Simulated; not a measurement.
# Single-point calculation, with input and output: EuBi₃Pt₈P₆ (part 1 of 2)

EuBi₃Pt₈P₆ (18 atoms in the cell), computed with DFT PBE, scalar-relativistic, plane waves, PAW, spin-polarised.

The structure derives from a Materials Project entry. It belongs to a series of runs on one base structure; here: search for the state of the open shells. Figures and captions count atoms from 1; the log counts them from 0 in places.

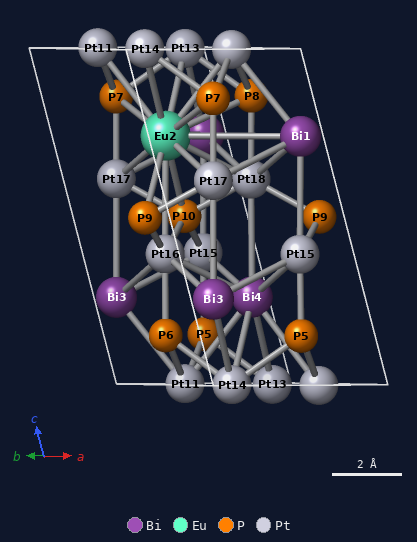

The input geometry (ball-and-stick view of the cell of the calculation, seen at an oblique angle; atoms are numbered from 1 in the order of the input). An atom can appear more than once, as a periodic image.

Input file:
```yaml
crystal:
  lattice:
    - [4.1503381801, 4.1503381801, 0.0]
    - [4.1503381801, -4.1503381801, 0.0]
    - [-2.07516909, -2.07516909, -9.8963064878]
  atoms:
    - { symbol: Bi, position: [0.8707839377, 0.0011964835, 0.7395970612] }
    - { symbol: Eu, position: [0.3735419234, 0.4981885101, 0.7403306302], spin: -6.0 }
    - { symbol: Bi, position: [0.1301651329, 0.0019949171, 0.2573160788] }
    - { symbol: Bi, position: [0.6300010244, 0.4984718852, 0.2596704962] }
    - { symbol: P, position: [0.5782370094, 0.0015158823, 0.1465567493] }
    - { symbol: P, position: [0.0762552484, 0.4964914578, 0.1469304869] }
    - { symbol: P, position: [0.4275249559, 0.0031492891, 0.8538187389] }
    - { symbol: P, position: [0.9273695075, 0.5039875951, 0.8574357422] }
    - { symbol: P, position: [-0.0066464303, 0.2440094124, 0.498428971] }
    - { symbol: P, position: [0.5020166903, 0.7523866257, 0.4993420324] }
    - { symbol: Pt, position: [0.2541630792, 0.7484352409, 1.0014986084] }
    - { symbol: Pt, position: [0.7408767259, 0.2476016962, 0.9972871962] }
    - { symbol: Pt, position: [0.7506384513, 0.7443741566, -0.0020761158] }
    - { symbol: Pt, position: [0.247597571, 0.2527359178, 0.0011290322] }
    - { symbol: Pt, position: [0.6935732465, 0.0040179582, 0.3891252521] }
    - { symbol: Pt, position: [0.1913363028, 0.4918378443, 0.389084477] }
    - { symbol: Pt, position: [0.3049172678, 0.000488575, 0.6097429755] }
    - { symbol: Pt, position: [0.8003086023, 0.5026090337, 0.6096952289] }
basis:
  ecutwfc: 420
kpoints:
  mp_grid: { grid: [1, 1, 1], shift: [0.0, 0.0, 0.0] }
hamiltonian:
  xc: pbe
scf:
  occupations: { method: gaussian, width: 0.05 }
output:
  forces: true
  stress: true
  eigenvalues: true
  populations: true
  hubbard: { sites: [{ species: Eu, l: f }] }
magnetization:
  spin_polarized: true
```

Machine: 8 threads of Arm Neoverse V1, 24 GiB of memory available, shared host.

Launched with:
```bash
dft run input.yaml --threads 8 --pin off --max-ram 14336MiB --backend cpu --events-out ev --progress --plain --runs-dir out
```

Output:
```
Warning: where an SCF of this run starts from atoms to list the orders of its open shells, Eu (site 1, from 0) starts with -6.32 μB on its 4f shell, in the place of the -6.00 μB that the deck gives it: an open f shell starts with all that it can hold by Hund's first rule. To start from spheres of the given moment, type scf.initial_density.shell_occupations: []
Eu: projections on atomic orbitals take those of the free atom [Kr 4d10] 4f7 5s2 5p6 5d0 6s2, of charge +0.00 (hamiltonian.pseudopotentials.projection_atoms); the dataset's partial waves leave at most 1.0e-3 of an orbital's norm unspanned inside its sphere
Engine: dft, aarch64-unknown-linux-gnu
Pseudopotentials: kind: paw
Pseudopotential: Bi, paw, valence charge 15, recommended cutoff 420 eV (normal), Bi.paw
Pseudopotential: Eu, paw, valence charge 17, recommended cutoff 420 eV (normal), Eu.paw
Pseudopotential: P, paw, valence charge 5, recommended cutoff 420 eV (normal), P.paw
Pseudopotential: Pt, paw, valence charge 18, recommended cutoff 420 eV (normal), Pt.paw
Functional definition: PBE
  parameter kappa = 0.804
  parameter beta = 0.06672455060314922
  exchange = pbe_x(kappa = kappa, mu = beta*pi^2/3)
  correlation = pbe_c(beta = beta)
Crystal: 18 atoms, lattice volume = 340.934 Å³
Basis set: ecut = 420 eV, 6627 PW (Γ), exchange–correlation on 80×80×144 points (8 copies of the dense FFT grid, shifted against one another)
Bands: 146, of which v1, the nominal top of the filled ones, is band 118 counted from 1 (117 counted from 0)
Symmetry: 1 space group operations
Space group: P1 (ITA 1), of the structure as read, at distance tolerance 7.0e-5 Å
Magnetic group: BNS 1.1 (UNI 1), of the structure as read, at distance tolerance 7.0e-5 Å
k-points: 1
Non-local potential: Bi, projectors of the file, l = 0: 2, l = 1: 2, l = 2: 2, l = 3: 2
Non-local potential: Eu, projectors of the file, l = 0: 3, l = 1: 2, l = 2: 2, l = 3: 3
Non-local potential: P, projectors of the file, l = 0: 2, l = 1: 2, l = 2: 2
Non-local potential: Pt, projectors of the file, l = 0: 3, l = 1: 2, l = 2: 2, l = 3: 1
PAW form: soft (Blöchl's): semilocal exchange-correlation on the pseudo side does not see the compensation charge
PAW one-centre angular grid: Bi, 590 points (default); XC on 64 Gauss nodes
PAW one-centre angular grid: Eu, 590 points (default); XC on 64 Gauss nodes
PAW one-centre angular grid: P, 110 points (default); XC on 64 Gauss nodes
PAW one-centre angular grid: Pt, 590 points (default); XC on 64 Gauss nodes
Initial density: superposition of atomic densities (chi_scale 0.1, normalization cell)
Starting moments: Σ|m| = 6 μB on 1 of 18 sites
Initial wavefunctions: pseudopotential atomic-orbital guess
Functional: x = pbe(κ = 0.804, μ = 0.2195149727645171), c = pbe(β = 0.06672455060314922)
SCF iter   1: F=—  HF=-150686.462412 eV  |F-HF|=—  |Δ(HF+E_count)|=         —  Δρ=3.98e-2 (↑3.49e-2 ↓3.98e-2)  dr2=2.90e1  dr2_m=4.68e-1  M=-6.613 μB ∫|m|=6.969 μB  β_m=0.30  ethr=3.10e-3  ⟨swp⟩=6.0  Hψ=1074  notcnv=0  defer=8
Mixer restart at iter 1: flushing history
preconditioner: auto → Kerker (q_TF=auto, 2.566 Å⁻¹)  [metal: Δε(μ)=0.019 eV  Ē_g=11.254 eV  σ=0.050 eV  W_gap=0.20  n_scr=102 (ndim 8)  ℏωp=26.2 eV  f_vac=0.000  D(μ)=31.73/eV (n_scr^D=408)]
spin=Collinear: Kerker preconditioning applied to the charge; magnetization (m = ρ↑ − ρ↓) channel mixes plain (no charge-response kernel on spin).
SCF iter   2: F=—  HF=-150683.703066 eV  |F-HF|=—  |Δ(HF+E_count)|=    2.76e0  Δρ=2.26e-2 (↑2.02e-2 ↓2.26e-2)  dr2=9.95e0  dr2_m=1.49e-1  M=-6.481 μB ∫|m|=6.952 μB  β_m=0.46  ethr=3.10e-3  ⟨swp⟩=2.0  Hψ=442  notcnv=0  defer=38
SCF iter   3: F=—  HF=-150682.585131 eV  |F-HF|=—  |Δ(HF+E_count)|=    1.12e0  Δρ=9.22e-3 (↑7.57e-3 ↓9.22e-3)  dr2=2.01e0  dr2_m=4.02e-2  M=-6.294 μB ∫|m|=7.181 μB  β_m=0.64  ethr=3.10e-3  ⟨swp⟩=3.0  Hψ=409  notcnv=0  defer=38
SCF iter   4: F=—  HF=-150682.477905 eV  |F-HF|=—  |Δ(HF+E_count)|=   1.07e-1  Δρ=6.38e-3 (↑5.16e-3 ↓6.38e-3)  dr2=8.83e-1  dr2_m=1.65e-2  M=-6.020 μB ∫|m|=7.542 μB  β_m=0.59  ethr=8.51e-4  ⟨swp⟩=3.5  Hψ=492  notcnv=0  defer=35
SCF iter   5: F=—  HF=-150682.384654 eV  |F-HF|=—  |Δ(HF+E_count)|=   9.33e-2  Δρ=3.22e-3 (↑2.69e-3 ↓3.22e-3)  dr2=2.25e-1  dr2_m=4.57e-3  M=-6.000 μB ∫|m|=7.670 μB  β_m=0.58  ethr=3.74e-4  ⟨swp⟩=2.0  Hψ=347  notcnv=0  defer=35
SCF iter   6: F=—  HF=-150682.365996 eV  |F-HF|=—  |Δ(HF+E_count)|=   1.87e-2  Δρ=1.45e-3 (↑1.16e-3 ↓1.45e-3)  dr2=5.95e-2  dr2_m=9.72e-4  M=-6.000 μB ∫|m|=7.710 μB  β_m=0.63  ethr=9.54e-5  ⟨swp⟩=2.0  Hψ=321  notcnv=0  defer=35
SCF iter   7: F=—  HF=-150682.356152 eV  |F-HF|=—  |Δ(HF+E_count)|=   9.84e-3  Δρ=7.76e-4 (↑5.64e-4 ↓7.76e-4)  dr2=9.80e-3  dr2_m=3.81e-4  M=-6.000 μB ∫|m|=7.722 μB  β_m=0.67  ethr=2.52e-5  ⟨swp⟩=2.0  Hψ=484  notcnv=0  defer=35
SCF iter   8: F=—  HF=-150682.355560 eV  |F-HF|=—  |Δ(HF+E_count)|=   5.92e-4  Δρ=4.56e-4 (↑2.52e-4 ↓4.56e-4)  dr2=1.90e-3  dr2_m=1.57e-4  M=-6.000 μB ∫|m|=7.711 μB  β_m=0.84  ethr=4.15e-6  ⟨swp⟩=1.5  Hψ=324  notcnv=0  defer=35
SCF iter   9: F=—  HF=-150682.357529 eV  |F-HF|=—  |Δ(HF+E_count)|=   1.97e-3  Δρ=4.69e-4 (↑1.38e-4 ↓4.69e-4)  dr2=1.27e-3  dr2_m=1.34e-4  M=-6.000 μB ∫|m|=7.677 μB  β_m=0.92  ethr=8.04e-7  ⟨swp⟩=2.0  Hψ=465  notcnv=0  defer=35
SCF iter  10: F=—  HF=-150682.358209 eV  |F-HF|=—  |Δ(HF+E_count)|=   6.81e-4  Δρ=2.07e-4 (↑1.16e-4 ↓2.07e-4)  dr2=5.09e-4  dr2_m=1.97e-5  M=-6.000 μB ∫|m|=7.665 μB  β_m=0.92  ethr=5.36e-7  ⟨swp⟩=2.5  Hψ=466  notcnv=0  defer=35
SCF iter  11: F=—  HF=-150682.358241 eV  |F-HF|=—  |Δ(HF+E_count)|=   3.13e-5  Δρ=8.67e-5 (↑7.00e-5 ↓8.67e-5)  dr2=1.39e-4  dr2_m=1.51e-6  M=-6.000 μB ∫|m|=7.661 μB  β_m=0.86  ethr=2.16e-7  ⟨swp⟩=2.5  Hψ=467  notcnv=0  defer=35
SCF iter  12: F=—  HF=-150682.358229 eV  |F-HF|=—  |Δ(HF+E_count)|=   1.17e-5  Δρ=3.51e-5 (↑2.88e-5 ↓3.51e-5)  dr2=2.70e-5  dr2_m=3.49e-7  M=-6.000 μB ∫|m|=7.662 μB  β_m=0.84  ethr=5.90e-8  ⟨swp⟩=2.0  Hψ=366  notcnv=0  defer=35
SCF iter  13: F=—  HF=-150682.357674 eV  |F-HF|=—  |Δ(HF+E_count)|=   5.55e-4  Δρ=2.31e-5 (↑1.43e-5 ↓2.31e-5)  dr2=1.15e-5  dr2_m=2.21e-7  M=-6.000 μB ∫|m|=7.662 μB  β_m=0.89  ethr=1.14e-8  ⟨swp⟩=2.0  Hψ=465  notcnv=0  defer=35
SCF iter  14: F=—  HF=-150682.357675 eV  |F-HF|=—  |Δ(HF+E_count)|=   6.41e-7  Δρ=2.25e-5 (↑1.38e-5 ↓2.25e-5)  dr2=7.20e-6  dr2_m=1.50e-7  M=-6.000 μB ∫|m|=7.663 μB  β_m=0.81  ethr=4.86e-9  ⟨swp⟩=2.0  Hψ=353  notcnv=0  defer=35
SCF iter  15: F=—  HF=-150682.357675 eV  |F-HF|=—  |Δ(HF+E_count)|=   1.36e-7  Δρ=1.14e-5 (↑8.66e-6 ↓1.14e-5)  dr2=1.99e-6  dr2_m=3.09e-8  M=-6.000 μB ∫|m|=7.663 μB  β_m=0.86  ethr=3.05e-9  ⟨swp⟩=2.0  Hψ=432  notcnv=0  defer=35
SCF iter  16: F=—  HF=-150682.357675 eV  |F-HF|=—  |Δ(HF+E_count)|=   2.51e-7  Δρ=9.57e-6 (↑5.69e-6 ↓9.57e-6)  dr2=1.06e-6  dr2_m=2.90e-8  M=-6.000 μB ∫|m|=7.663 μB  β_m=0.85  ethr=8.44e-10  ⟨swp⟩=2.0  Hψ=396  notcnv=0  defer=35
SCF iter  17: F=—  HF=-150682.357675 eV  |F-HF|=—  |Δ(HF+E_count)|=   1.09e-7  Δρ=4.93e-6 (↑2.21e-6 ↓4.93e-6)  dr2=2.03e-7  dr2_m=1.29e-8  M=-6.000 μB ∫|m|=7.663 μB  β_m=0.93  ethr=4.50e-10  ⟨swp⟩=2.0  Hψ=396  notcnv=0  defer=35
SCF iter  18: F=—  HF=-150682.357675 eV  |F-HF|=—  |Δ(HF+E_count)|=   8.34e-8  Δρ=3.63e-6 (↑2.20e-6 ↓3.63e-6)  dr2=1.83e-7  dr2_m=6.10e-9  M=-6.000 μB ∫|m|=7.663 μB  β_m=0.96  ethr=8.62e-11  ⟨swp⟩=2.0  Hψ=492  notcnv=0  defer=35
SCF iter  19: F=—  HF=-150682.357676 eV  |F-HF|=—  |Δ(HF+E_count)|=   7.47e-8  Δρ=2.66e-6 (↑1.58e-6 ↓2.66e-6)  dr2=9.36e-8  dr2_m=2.95e-9  M=-6.000 μB ∫|m|=7.663 μB  β_m=0.98  ethr=7.77e-11  ⟨swp⟩=2.0  Hψ=446  notcnv=0  defer=35
SCF iter  20: F=—  HF=-150682.357676 eV  |F-HF|=—  |Δ(HF+E_count)|=   4.98e-8  Δρ=1.95e-6 (↑1.73e-6 ↓1.95e-6)  dr2=6.42e-8  dr2_m=6.67e-10  M=-6.000 μB ∫|m|=7.663 μB  β_m=0.82  ethr=3.97e-11  ⟨swp⟩=2.0  Hψ=480  notcnv=0  defer=35
SCF iter  21: F=—  HF=-150682.357676 eV  |F-HF|=—  |Δ(HF+E_count)|=   1.40e-9  Δρ=1.31e-6 (↑8.83e-7 ↓1.31e-6)  dr2=1.96e-8  dr2_m=5.53e-10  M=-6.000 μB ∫|m|=7.663 μB  β_m=0.70  ethr=2.72e-11  ⟨swp⟩=2.0  Hψ=481  notcnv=0  defer=35
SCF iter  22: F=—  HF=-150682.357676 eV  |F-HF|=—  |Δ(HF+E_count)|=  2.04e-10  Δρ=3.43e-7 (↑2.53e-7 ↓3.43e-7)  dr2=1.24e-9  dr2_m=6.18e-11  M=-6.000 μB ∫|m|=7.663 μB  β_m=0.85  ethr=8.29e-12  ⟨swp⟩=2.0  Hψ=388  notcnv=0  defer=35
SCF iter  23: F=—  HF=-150682.357676 eV  |F-HF|=—  |Δ(HF+E_count)|=  5.24e-10  Δρ=6.02e-7 (↑1.28e-7 ↓6.02e-7)  dr2=1.71e-9  dr2_m=2.57e-10  M=-6.000 μB ∫|m|=7.663 μB  β_m=0.85  ethr=1.00e-12  ⟨swp⟩=2.5  Hψ=474  notcnv=0  defer=35
SCF iter  24: F=—  HF=-150682.357676 eV  |F-HF|=—  |Δ(HF+E_count)|=  5.24e-10  Δρ=2.95e-7 (↑1.12e-7 ↓2.95e-7)  dr2=9.69e-10  dr2_m=4.50e-11  M=-6.000 μB ∫|m|=7.663 μB  β_m=0.92  ethr=1.00e-12  ⟨swp⟩=2.0  Hψ=401  notcnv=0  defer=35
SCF iter  25: F=—  HF=-150682.357676 eV  |F-HF|=—  |Δ(HF+E_count)|=  2.33e-10  Δρ=3.07e-7 (↑8.76e-8 ↓3.07e-7)  dr2=8.75e-10  dr2_m=5.82e-11  M=-6.000 μB ∫|m|=7.663 μB  β_m=0.89  ethr=1.00e-12  ⟨swp⟩=1.0  Hψ=292  notcnv=0  defer=35
SCF iter  26: F=-150682.357676 eV  HF=-150682.357676 eV  |F-HF|=3.74e-8  |Δ(HF+E_count)|=  3.78e-10  Δρ=2.77e-6 (↑1.01e-7 ↓2.77e-6)  dr2=3.67e-8  dr2_m=5.95e-9  M=-6.000 μB ∫|m|=7.663 μB  ethr=1.00e-12  ⟨swp⟩=10.5  Hψ=1419  notcnv=0
SCF 1 converged in 26 iterations: F = -150682.357676 eV  dr2 = 3.67e-8
  greatest PAW one-centre occupation: 1.000 electrons in one spin orbital (limit 2), on the Pt atom at site 14 (counted from 0), in its partial waves of l = 0
```

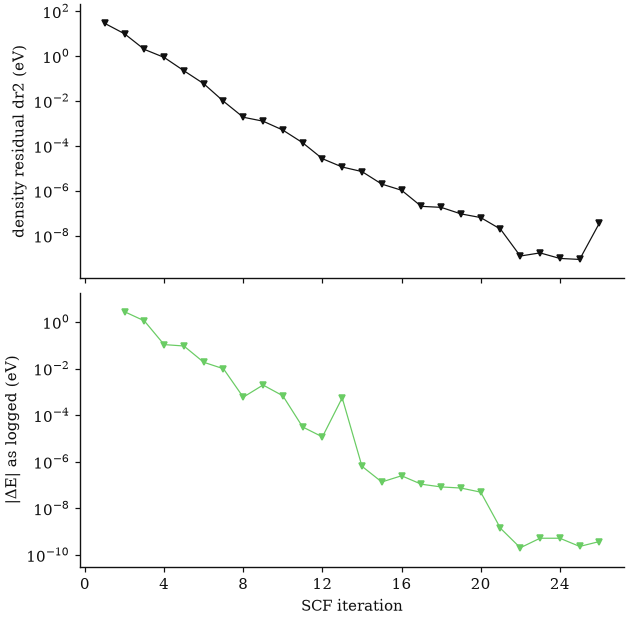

Convergence of the self-consistent field: density residual dr2 and size of the energy change against the SCF iteration. The residual comes down, with one marked jump up, by a factor of about 40, at step 26.

```
SCF converged after 26 iterations
Magnetization: -6.0000 μB (115.0000 up, 121.0000 down)
Absolute magnetization: 7.6634 μB (∫|ρ↑−ρ↓|, with the PAW one-centre terms)
Spin contamination: 0.7390 ħ² per cell (⟨S²⟩ above its minimum at these occupations)
Per-site moments (μB) at R_I (Å): [(-0.0018398960726704603, 1.2889685210987596), (-6.626072339802403, 1.285005041204467), (0.013527400826448611, 1.279249888065607), (0.001021143857974147, 1.2888213459466458), (0.00511088387739276, 0.9903427944677351), (0.006720870100575466, 0.9886982094289604), (0.008351019538052366, 0.9963943114281408), (0.019340680268214047, 1.0113678812163807), (0.005458561666923258, 0.9428456925978983), (0.004478886004265285, 0.956626365666946), (0.13083695399631812, 1.0375954474648914), (0.13010187365674675, 1.0176060257199682), (0.1574768418157193, 1.012525701153904), (0.15016108140185602, 1.025793238272612), (0.01432370815964928, 0.9428456925978983), (0.019419821216381958, 0.9661674399369352), (0.023750497730987943, 0.9680352702681078), (0.015003530694094797, 0.956626365666946)]
Free energy (F): -150682.357676 eV
Harris-Foulkes:  -150682.357676 eV  (|F-HF|=3.74e-8)
Internal energy: -150682.340655 eV  (E = F + TS)
E sigma→0 (E₀):  -150682.349165 eV
Entropy (-TS):   -0.017021 eV (-0.946 meV/atom)
Fermi energy:    15.227429 eV
```

The PBE single point behind this (18 atoms in its input) took 5.3 s (wall time) on 8 threads of Arm Neoverse V1. The machine was shared, so the time is rough. The program was a development build.
